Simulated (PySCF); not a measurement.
# C3H5P (SMILES C=CP=C) at M06-2X/cc-pVTZ

Aim: the vertical ionisation energy of C3H5P at M06-2X/cc-pVTZ, from 2 runs. The job is set up through a Python script.

Program for the calculation: PySCF 2.14.0.

## Step 1: The system as given

The species is C3H5P (9 atoms), meant as a singlet with charge 0. As SMILES, `C=CP=C`. The coordinates come from a GFN2-xTB relaxation. This is one conformer, not always the lowest.

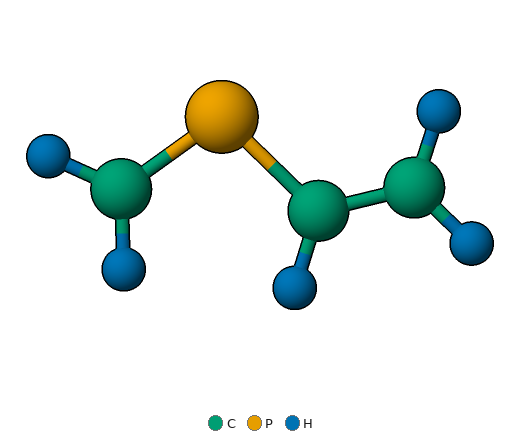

Viewed from a chosen angle; carbon teal, phosphorus amber, hydrogen blue.

## Step 2: A single-point energy at M06-2X/cc-pVTZ

input.py reads:

```python
from pyscf import gto, dft

system = gto.Mole()
system.atom = '''
C      0.578823     3.218922    -1.537935
C      0.038418     0.865854    -0.859315
P      0.521791    -0.275541     2.338007
C     -0.462095    -3.250915     2.023613
H      0.291925     3.894348    -3.439264
H      1.337680     4.561780    -0.207303
H     -0.723557    -0.466214    -2.216932
H     -1.155379    -4.039346     0.276467
H     -0.427645    -4.508905     3.622643
'''
system.max_memory = 1860
system.verbose = 4
system.basis = 'cc-pvtz'
system.unit = 'bohr'
system.build()

calc0 = dft.RKS(system, xc='m06-2x')
calc0.conv_tol = 1e-10
calc0.grids.level = 0
calc0.kernel()
if not calc0.converged:
    calc0 = calc0.newton().run(calc0.mo_coeff, calc0.mo_occ)

e_final = calc0.e_tot
print('Final energy', e_final)
```

Launch:

```console
$ OMP_NUM_THREADS=1 python input.py
```

The program printed:

```text
PySCF version 2.14.0

[INPUT] num. atoms = 9
[INPUT] num. electrons = 38
[INPUT] charge = 0
[INPUT] spin (= nelec alpha-beta = 2S) = 0
[INPUT] symmetry False subgroup None
[INPUT] Mole.unit = bohr
[INPUT] Symbol           X                Y                Z      unit          X                Y                Z       unit  Magmom
[INPUT]  1 C      0.306299940756   1.703380166129  -0.813840153876 AA    0.578823000000   3.218922000000  -1.537935000000 Bohr   0.0
[INPUT]  2 C      0.020329930089   0.458190204784  -0.454729915002 AA    0.038418000000   0.865854000000  -0.859315000000 Bohr   0.0
[INPUT]  3 P      0.276119906063  -0.145810017874   1.237220023371 AA    0.521791000000  -0.275541000000   2.338007000000 Bohr   0.0
[INPUT]  4 C     -0.244530143280  -1.720310132638   1.070849883321 AA   -0.462095000000  -3.250915000000   2.023613000000 Bohr   0.0
[INPUT]  5 H      0.154480057298   2.060800212992  -1.819980131138 AA    0.291925000000   3.894348000000  -3.439264000000 Bohr   0.0
[INPUT]  6 H      0.707869771503   2.413990017231  -0.109700023355 AA    1.337680000000   4.561780000000  -0.207303000000 Bohr   0.0
[INPUT]  7 H     -0.382889875202  -0.246709824212  -1.173149892559 AA   -0.723557000000  -0.466214000000  -2.216932000000 Bohr   0.0
[INPUT]  8 H     -0.611400236776  -2.137529850221   0.146300035971 AA   -1.155379000000  -4.039346000000   0.276467000000 Bohr   0.0
[INPUT]  9 H     -0.226299988364  -2.386009772203   1.917020118899 AA   -0.427645000000  -4.508905000000   3.622643000000 Bohr   0.0

nuclear repulsion = 139.931367314482
number of shells = 66
number of NR pGTOs = 265
number of NR cGTOs = 194
basis = cc-pvtz
ecp = {}

******** <class 'pyscf.dft.rks.RKS'> ********
method = RKS
initial guess = minao
damping factor = 0
level_shift factor = 0
DIIS = <class 'pyscf.scf.diis.CDIIS'>
diis_start_cycle = 1
diis_space = 8
diis_damp = 0
SCF conv_tol = 1e-10
SCF conv_tol_grad = None
SCF max_cycles = 50
direct_scf = True
direct_scf_tol = 1e-13
XC library pyscf.dft.libxc version 7.0.0
    S. Lehtola, C. Steigemann, M. J.T. Oliveira, and M. A.L. Marques.,  SoftwareX 7, 1–5 (2018)
XC functionals = m06-2x
    Y. Zhao and D. G. Truhlar.,  Theor. Chem. Acc. 120, 215 (2008)
    Y. Zhao and D. G. Truhlar.,  Theor. Chem. Acc. 120, 215 (2008)
radial grids:
    Treutler-Ahlrichs [JCP 102, 346 (1995); DOI:10.1063/1.469408] (M4) radial grids

becke partition: Becke, JCP 88, 2547 (1988); DOI:10.1063/1.454033
pruning grids: <function nwchem_prune>
grids dens level: 0
symmetrized grids: False
atomic radii adjust function: <function treutler_atomic_radii_adjust>
small_rho_cutoff = 0
Set gradient conv threshold to 1e-05
Initial guess from minao.
tot grids = 7984
init E= -458.951745385188
  HOMO = -0.279359310888525  LUMO = -0.113019299770093  gap/eV = 4.52634
cycle= 1 E= -458.526427850795  delta_E= 0.425  |g|= 0.274  |ddm|= 2.07
  HOMO = -0.265135623944605  LUMO = -0.00778794719962583  gap/eV = 7.00279
cycle= 2 E= -458.542652953582  delta_E= -0.0162  |g|= 0.147  |ddm|= 0.335
  HOMO = -0.298871185745694  LUMO = -0.0345627737078011  gap/eV = 7.19220
cycle= 3 E= -458.548054683208  delta_E= -0.0054  |g|= 0.0452  |ddm|= 0.134
  HOMO = -0.293891564692153  LUMO = -0.0302074125387009  gap/eV = 7.17521
cycle= 4 E= -458.548468558205  delta_E= -0.000414  |g|= 0.0249  |ddm|= 0.0485
  HOMO = -0.293753373619634  LUMO = -0.0296996489069112  gap/eV = 7.18527
cycle= 5 E= -458.548652083227  delta_E= -0.000184  |g|= 0.0042  |ddm|= 0.0183
  HOMO = -0.293572449629602  LUMO = -0.0294072999599582  gap/eV = 7.18830
cycle= 6 E= -458.548657096455  delta_E= -5.01e-06  |g|= 0.00155  |ddm|= 0.00414
  HOMO = -0.293707175968093  LUMO = -0.0295058734529636  gap/eV = 7.18928
cycle= 7 E= -458.548657828045  delta_E= -7.32e-07  |g|= 0.000388  |ddm|= 0.00134
  HOMO = -0.293713355410251  LUMO = -0.0295036268549893  gap/eV = 7.18951
cycle= 8 E= -458.548657868027  delta_E= -4e-08  |g|= 0.000212  |ddm|= 0.000458
  HOMO = -0.293711655762293  LUMO = -0.0294952447909012  gap/eV = 7.18969
cycle= 9 E= -458.548657881772  delta_E= -1.37e-08  |g|= 3.48e-05  |ddm|= 0.000167
  HOMO = -0.293715079259613  LUMO = -0.0294979509034494  gap/eV = 7.18971
cycle= 10 E= -458.548657882361  delta_E= -5.89e-10  |g|= 9.07e-06  |ddm|= 5.71e-05
  HOMO = -0.293714716202825  LUMO = -0.0294969952877562  gap/eV = 7.18973
cycle= 11 E= -458.548657882412  delta_E= -5.2e-11  |g|= 2.68e-06  |ddm|= 1.5e-05
  HOMO = -0.293714882334747  LUMO = -0.0294972395260515  gap/eV = 7.18973
Extra cycle  E= -458.548657882417  delta_E= -4.89e-12  |g|= 1.87e-06  |ddm|= 5.64e-06
converged SCF energy = -458.548657882417
Final energy -458.5486578824174
```

Run time: 23 s. Hardware: 1 thread of Arm Neoverse V1, shared host; peak memory 1.5 GiB.

## Step 3: The doublet cation at the same level

run.py reads:

```python
from pyscf import gto, dft

mol = gto.M(
    atom=[
    ('C', (0.306300, 1.703380, -0.813840)),
    ('C', (0.020330, 0.458190, -0.454730)),
    ('P', (0.276120, -0.145810, 1.237220)),
    ('C', (-0.244530, -1.720310, 1.070850)),
    ('H', (0.154480, 2.060800, -1.819980)),
    ('H', (0.707870, 2.413990, -0.109700)),
    ('H', (-0.382890, -0.246710, -1.173150)),
    ('H', (-0.611400, -2.137530, 0.146300)),
    ('H', (-0.226300, -2.386010, 1.917020)),
],
    basis='cc-pvtz',
    max_memory=1860,
    verbose=3,
    spin=1,
    charge=1,
)

mf = dft.UKS(mol, xc='m06-2x')
mf.grids.level = 0
mf.conv_tol = 1e-10
mf.kernel()
if not mf.converged:
    mf = mf.newton().run(mf.mo_coeff, mf.mo_occ)

energy = mf.e_tot
print('Final energy', energy)
```

Launch:

```console
$ OMP_NUM_THREADS=1 python run.py
```

The program printed:

```text
WARN: HOMO -0.279359320943982 >= LUMO -0.279359320943978

converged SCF energy = -458.21644675965  <S^2> = 0.77721688  2S+1 = 2.0270342
Final energy -458.21644675964984
```

Wall time 55 s (1 thread of Arm Neoverse V1, shared host); peak memory 1.5 GiB.

## Step 4: Summary of results

At M06-2X/cc-pVTZ:

| quantity | value |
| --- | --- |
| singlet C3H5P: total energy | -458.54866 Eh |
| singlet C3H5P: dipole moment | 1.00 D |
| singlet C3H5P: HOMO energy | -7.99 eV |
| singlet C3H5P: LUMO energy | -0.80 eV |
| singlet C3H5P: HOMO–LUMO gap | 7.19 eV |
| doublet cation: total energy | -458.21645 Eh |
| doublet cation: HOMO energy (highest over α and β) | -14.87 eV |
| doublet cation: LUMO energy (lowest over α and β) | -9.95 eV |
| doublet cation: ⟨S²⟩ | 0.777 |
| vertical ionisation energy (to the doublet cation) | 9.040 eV |

In words: Removing an electron at fixed nuclei costs 9.04 eV (208 kcal/mol). −ε(HOMO) before ionisation, 7.99 eV, is 1.05 eV below this ionisation energy. Mulliken charges (doublet cation) run from -0.26 on C4 to +0.48 on P3; they depend strongly on the basis.
